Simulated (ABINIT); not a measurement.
# Dielectric calculation of BeS (part 1 of 2)

The run: dielectric calculation of BeS (F-43m, 2 atoms in the cell). Method and program: Kohn-Sham DFT of a periodic cell, PBE, PseudoDojo NC SR PBE v0.4.1 standard, no spin polarisation (ABINIT 10.8.3).

The structure derives from an entry of the Crystallography Open Database.

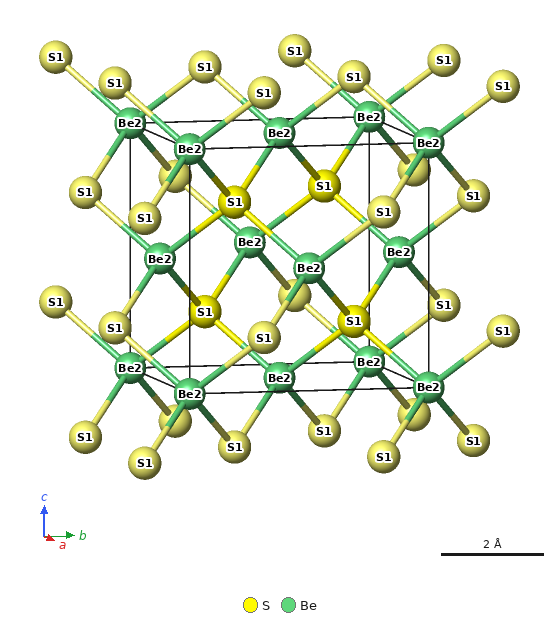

Fig. 1: The input geometry (ball-and-stick view of the cell 4 times as large as that of the calculation, set on its symmetry axes, seen slightly off an axis; neighbours outside the cell are drawn fainter; atoms are numbered from 1 in the order of the input). Near neighbours in the crystal (not all of them lie inside the picture): S has 4 Be at 2.10 Å; Be has 4 S at 2.10 Å.

The input
```
ndtset 3

pp_dirpath "./"
pseudos "S.upf, Be.upf"

acell 6.4807550629 6.4807550629 6.4807550629
rprim
     0.0000000000     0.7071067812     0.7071067812
     0.7071067812     0.0000000000     0.7071067812
     0.7071067812     0.7071067812     0.0000000000
ntypat 2
znucl 16 4
natom 2
typat 1 2
xred
            3/4            3/4            3/4
            0.0            0.0            0.0

ecut 35.0

ngkpt 4 4 4
nshiftk 4
shiftk
     0.5000000000     0.5000000000     0.5000000000
     0.5000000000     0.0000000000     0.0000000000
     0.0000000000     0.5000000000     0.0000000000
     0.0000000000     0.0000000000     0.5000000000

ixc 11

nband 5
occopt 1

nstep 80
diemac 6.0

prteig 0
prtebands 0
prtwf 0
prtden 0
prtpot 0

kptopt1 1
tolvrs1 1.0e-15
prtwf1 1

iscf2 -3
rfelfd2 2
rfdir2 1 1 1
getwfk2 1
kptopt2 2
nqpt2 1
qpt2 0.0 0.0 0.0
tolwfr2 1.0e-18
prtwf2 1

rfelfd3 3
rfdir3 1 1 1
getwfk3 1
getddk3 2
kptopt3 2
nqpt3 1
qpt3 0.0 0.0 0.0
tolvrs3 1.0e-8
```

File mrgddb.in
```
merged_DDB
BeS
2
runo_DS1_DDB
runo_DS3_DDB
```

File anaddb.abi
```
ddb_filepath "merged_DDB"
output_file "anaddb.abo"
outdata_prefix "ana"
asr 2
chneut 1
dipdip 1
dieflag 2
enunit 0
```

Launched with:
```bash
mpirun --bind-to none -np 4 abinit run.abi > log 2>&1
mrgddb < mrgddb.in > mrgddb.log 2>&1
anaddb anaddb.abi > anaddb.log 2>&1
```

What the program printed
```
.Version 10.8.3 of ABINIT
 DATASET    1 : space group F-4 3 m (#216); Bravais cF (face-center cubic)
================================================================================
 Values of the parameters that define the memory need for DATASET  1.
     intxc =       0    ionmov =       0      iscf =       7    lmnmax =       6
     lnmax =       6     mgfft =      36  mpssoang =       3    mqgrid =    3001
     natom =       2  nloc_mem =       1    nspden =       1   nspinor =       1
    nsppol =       1      nsym =      24    n1xccc =    2501    ntypat =       2
    occopt =       1   xclevel =       2
       mpw =        1922          nfft =       46656          nkpt =          10
================================================================================
================================================================================

 DATASET    2 : space group F-4 3 m (#216); Bravais cF (face-center cubic)
================================================================================
 Values of the parameters that define the memory need for DATASET  2 (RF).
     intxc =       0      iscf =      -3    lmnmax =       6     lnmax =       6
     mgfft =      36  mpssoang =       3    mqgrid =    3001     natom =       2
  nloc_mem =       1    nspden =       1   nspinor =       1    nsppol =       1
      nsym =      24    n1xccc =    2501    ntypat =       2    occopt =       1
   xclevel =       2
      nfft =       46656          nkpt =         128
================================================================================
================================================================================

 DATASET    3 : space group F-4 3 m (#216); Bravais cF (face-center cubic)
================================================================================
 Values of the parameters that define the memory need for DATASET  3 (RF).
     intxc =       0      iscf =       7    lmnmax =       6     lnmax =       6
     mgfft =      36  mpssoang =       3    mqgrid =    3001     natom =       2
  nloc_mem =       1    nspden =       1   nspinor =       1    nsppol =       1
      nsym =      24    n1xccc =    2501    ntypat =       2    occopt =       1
   xclevel =       2
      nfft =       46656          nkpt =         128
================================================================================
================================================================================

--------------------------------------------------------------------------------
------------- Echo of variables that govern the present computation ------------
--------------------------------------------------------------------------------
 -outvars: echo values of preprocessed input variables --------
            acell      6.4807550629E+00  6.4807550629E+00  6.4807550629E+00 Bohr
              amu      3.20660000E+01  9.01218200E+00
           diemac      6.00000000E+00
             ecut      3.50000000E+01 Hartree
           getddk1          0
           getddk2          0
           getddk3          2
           getwfk1          0
           getwfk2          1
           getwfk3          1
             iscf1          7
             iscf2         -3
             iscf3          7
              ixc          11
           jdtset        1    2    3
                       outvar_i_n : Printing only first  50 k-points.
           kptopt1          1
           kptopt2          2
           kptopt3          2
         kptrlatt        4   -4    4     -4    4    4     -4   -4    4
          kptrlen      3.66606868E+01
            natom           2
            nband1          5
            nband2          5
            nband3          5
           ndtset           3
            ngfft          36      36      36
             nkpt1         10
             nkpt2        128
             nkpt3        128
             nqpt1          0
             nqpt2          1
             nqpt3          1
            nstep          80
             nsym          24
           ntypat           2
        optdriver1          0
        optdriver2          1
        optdriver3          1
           prtden           0
        prtebands           0
           prteig           0
            prtwf1          1
            prtwf2          1
            prtwf3          0
           rfelfd1          0
           rfelfd2          2
           rfelfd3          3
            rprim      0.0000000000E+00  7.0710678120E-01  7.0710678120E-01
                       7.0710678120E-01  0.0000000000E+00  7.0710678120E-01
                       7.0710678120E-01  7.0710678120E-01  0.0000000000E+00
           shiftk      5.00000000E-01  5.00000000E-01  5.00000000E-01
          spgroup         216
           tolvrs1     1.00000000E-15
           tolvrs2     0.00000000E+00
           tolvrs3     1.00000000E-08
           tolwfr1     0.00000000E+00
           tolwfr2     1.00000000E-18
           tolwfr3     0.00000000E+00
            typat      1  2
                       outvars : Printing only first  50 k-points.
           xangst      3.6374999976E+00  3.6374999976E+00  3.6374999976E+00
                       0.0000000000E+00  0.0000000000E+00  0.0000000000E+00
            xcart      6.8738787784E+00  6.8738787784E+00  6.8738787784E+00
                       0.0000000000E+00  0.0000000000E+00  0.0000000000E+00
             xred      7.5000000000E-01  7.5000000000E-01  7.5000000000E-01
                       0.0000000000E+00  0.0000000000E+00  0.0000000000E+00
            znucl       16.00000    4.00000

================================================================================

 chkinp: Checking input parameters for consistency, jdtset=   1.

 chkinp: Checking input parameters for consistency, jdtset=   2.

 chkinp: Checking input parameters for consistency, jdtset=   3.

================================================================================
== DATASET  1 ==================================================================

--- !DatasetInfo
iteration_state: {dtset: 1, }
dimensions: {natom: 2, nkpt: 10, mband: 5, nsppol: 1, nspinor: 1, nspden: 1, mpw: 1922, }
cutoff_energies: {ecut:  35.0, pawecutdg:  -1.0, }
electrons: {nelect:   1.00000000E+01, charge:   0.00000000E+00, occopt:   1.00000000E+00, tsmear:   1.00000000E-02, }
meta: {optdriver: 0, ionmov: 0, optcell: 0, iscf: 7, paral_kgb: 0, }
...

 Exchange-correlation functional for the present dataset will be:
  GGA: Perdew-Burke-Ernzerhof functional - ixc=11
  J.P.Perdew, K.Burke, M.Ernzerhof, PRL 77, 3865 (1996)

 Real(R)+Recip(G) space primitive vectors, cartesian coordinates (Bohr,Bohr^-1):
 R(1)=  0.0000000  4.5825859  4.5825859  G(1)= -0.1091087  0.1091087  0.1091087
 R(2)=  4.5825859  0.0000000  4.5825859  G(2)=  0.1091087 -0.1091087  0.1091087
 R(3)=  4.5825859  4.5825859  0.0000000  G(3)=  0.1091087  0.1091087 -0.1091087
 Unit cell volume ucvol=  1.9246946E+02 bohr^3
 Angles (23,13,12)=  6.00000000E+01  6.00000000E+01  6.00000000E+01 degrees

 getcut: wavevector=  0.0000  0.0000  0.0000  ngfft=  36  36  36
         ecut(hartree)=     35.000   => boxcut(ratio)=   2.08582

--- Pseudopotential description ------------------------------------------------
- pspini: atom type   1  psp file is ./S.upf
  16.00000   6.00000  171031                  znucl, zion, pspdat
12 -101130 2 -1 1146                          pspcod,pspxc,lmax,lloc,mmax
     nproj     2     2     2

- pspini: atom type   2  psp file is ./Be.upf
   4.00000   4.00000  171031                  znucl, zion, pspdat
12 -101130 1 -1 1358                          pspcod,pspxc,lmax,lloc,mmax
     nproj     2     2     0

   1.21159927E+02                                ecore*ucvol(ha*bohr**3)
--------------------------------------------------------------------------------

================================================================================

--- !BeginCycle
iteration_state: {dtset: 1, }
solver: {iscf: 7, nstep: 80, nline: 4, wfoptalg: 0, }
tolerances: {tolvrs: 1.00E-15, }
...

     iter   Etot(hartree)      deltaE(h)  residm     vres2
 ETOT  1  -25.047838657282    -2.505E+01 5.281E-02 1.504E+01
 ETOT  2  -25.069108074079    -2.127E-02 4.232E-06 5.291E-01
 ETOT  3  -25.069165226211    -5.715E-05 5.105E-07 5.502E-02
 ETOT  4  -25.069172948139    -7.722E-06 5.839E-08 6.215E-04
 ETOT  5  -25.069173041088    -9.295E-08 7.610E-10 1.830E-05
 ETOT  6  -25.069173043527    -2.439E-09 1.946E-11 7.203E-07
 ETOT  7  -25.069173043590    -6.340E-11 3.756E-13 6.608E-09
 ETOT  8  -25.069173043591    -7.994E-13 3.493E-15 5.883E-11
 ETOT  9  -25.069173043591    -1.315E-13 2.172E-17 1.346E-12
 ETOT 10  -25.069173043591     2.238E-13 9.620E-19 1.385E-14
 ETOT 11  -25.069173043591    -2.274E-13 1.035E-20 4.839E-17

 At SCF step   11       vres2   =  4.84E-17 < tolvrs=  1.00E-15 =>converged.

 Cartesian components of stress tensor (hartree/bohr^3)
  sigma(1 1)= -5.46222853E-06  sigma(3 2)=  0.00000000E+00
  sigma(2 2)= -5.46222853E-06  sigma(3 1)=  0.00000000E+00
  sigma(3 3)= -5.46222853E-06  sigma(2 1)=  0.00000000E+00

--- !ResultsGS
iteration_state: {dtset: 1, }
comment   : Summary of ground state results
lattice_vectors:
- [  0.0000000,   4.5825859,   4.5825859, ]
- [  4.5825859,   0.0000000,   4.5825859, ]
- [  4.5825859,   4.5825859,   0.0000000, ]
lattice_lengths: [   6.48076,    6.48076,    6.48076, ]
lattice_angles: [ 60.000,  60.000,  60.000, ] # degrees, (23, 13, 12)
lattice_volume:   1.9246946E+02
convergence: {deltae: -2.274E-13, res2:  4.839E-17, residm:  1.035E-20, diffor: null, }
etotal    :  -2.50691730E+01
entropy   :   0.00000000E+00
fermie    :   1.33150146E-01
cartesian_stress_tensor: # hartree/bohr^3
- [ -5.46222853E-06,   0.00000000E+00,   0.00000000E+00, ]
- [  0.00000000E+00,  -5.46222853E-06,   0.00000000E+00, ]
- [  0.00000000E+00,   0.00000000E+00,  -5.46222853E-06, ]
pressure_GPa:   1.6070E-01
xred      :
- [  7.5000E-01,   7.5000E-01,   7.5000E-01,  S]
- [  0.0000E+00,   0.0000E+00,   0.0000E+00, Be]
cartesian_forces: # hartree/bohr
- [  5.87582057E-29,   5.87582057E-29,  -1.76274617E-28, ]
- [ -5.87582057E-29,  -5.87582057E-29,   1.76274617E-28, ]
force_length_stats: {min:   1.94878922E-28, max:   1.94878922E-28, mean:   1.94878922E-28, }
...

 Integrated electronic density in atomic spheres:
 ------------------------------------------------
 Atom  Sphere_radius  Integrated_density
    1        2.00000          4.04098254
    2        2.00000          3.18962385
================================================================================

 ----iterations are completed or convergence reached----

 Mean square residual over all n,k,spin=   43.982E-22; max=  10.350E-21
 reduced coordinates (array xred) for    2 atoms
       0.750000000000      0.750000000000      0.750000000000
       0.000000000000      0.000000000000      0.000000000000
 rms dE/dt=  7.6160E-28; max dE/dt=  1.0771E-27; dE/dt below (all hartree)
    1       0.000000000000      0.000000000000     -0.000000000000
    2       0.000000000000      0.000000000000      0.000000000000

 cartesian coordinates (angstrom) at end:
    1      3.63749999757620     3.63749999757620     3.63749999757620
    2      0.00000000000000     0.00000000000000     0.00000000000000

 cartesian forces (hartree/bohr) at end:
    1      0.00000000000000     0.00000000000000    -0.00000000000000
    2     -0.00000000000000    -0.00000000000000     0.00000000000000
 frms,max,avg= 1.1251340E-28 1.7627462E-28   0.000E+00  0.000E+00  0.000E+00 h/b

 cartesian forces (eV/Angstrom) at end:
    1      0.00000000000000     0.00000000000000    -0.00000000000000
    2     -0.00000000000000    -0.00000000000000     0.00000000000000
 frms,max,avg= 5.7856715E-27 9.0644053E-27   0.000E+00  0.000E+00  0.000E+00 e/A
 length scales=  6.480755062900  6.480755062900  6.480755062900 bohr
              =  3.429467886404  3.429467886404  3.429467886404 angstroms
 Fermi (or HOMO) energy (hartree) =   0.13315   Average Vxc (hartree)=  -0.36591
 Eigenvalues (hartree) for nkpt=  10  k points:
 kpt#   1, nband=  5, wtk=  0.09375, kpt= -0.1250 -0.2500  0.0000 (reduced coord)
  -3.49696   -0.33973    0.04345    0.10158    0.10914
 prteigrs : prtvol=0 or 1, do not print more k-points.

--- !EnergyTerms
iteration_state     : {dtset: 1, }
comment             : Components of total free energy in Hartree
kinetic             :  1.25738491955455E+01
hartree             :  3.78578433196685E+00
xc                  : -5.64065269610792E+00
Ewald energy        : -1.51064138971846E+01
psp_core            :  6.29502089404897E-01
local_psp           : -1.39676334394935E+01
non_local_psp       : -7.34360862772227E+00
total_energy        : -2.50691730435911E+01
total_energy_eV     : -6.82166950556491E+02
band_energy         : -7.38438820977227E+00
...

 Cartesian components of stress tensor (hartree/bohr^3)
  sigma(1 1)= -5.46222853E-06  sigma(3 2)=  0.00000000E+00
  sigma(2 2)= -5.46222853E-06  sigma(3 1)=  0.00000000E+00
  sigma(3 3)= -5.46222853E-06  sigma(2 1)=  0.00000000E+00

-Cartesian components of stress tensor (GPa)         [Pressure=  1.6070E-01 GPa]
- sigma(1 1)= -1.60704312E-01  sigma(3 2)=  0.00000000E+00
- sigma(2 2)= -1.60704312E-01  sigma(3 1)=  0.00000000E+00
- sigma(3 3)= -1.60704312E-01  sigma(2 1)=  0.00000000E+00

================================================================================
== DATASET  2 ==================================================================

--- !DatasetInfo
iteration_state: {dtset: 2, }
dimensions: {natom: 2, nkpt: 128, mband: 5, nsppol: 1, nspinor: 1, nspden: 1, mpw: 1922, }
cutoff_energies: {ecut:  35.0, pawecutdg:  -1.0, }
electrons: {nelect:   1.00000000E+01, charge:   0.00000000E+00, occopt:   1.00000000E+00, tsmear:   1.00000000E-02, }
meta: {optdriver: 1, rfelfd: 2, }
...

 mkfilename : getwfk/=0, take file _WFK from output of DATASET   1.

 Exchange-correlation functional for the present dataset will be:
  GGA: Perdew-Burke-Ernzerhof functional - ixc=11
  J.P.Perdew, K.Burke, M.Ernzerhof, PRL 77, 3865 (1996)
```
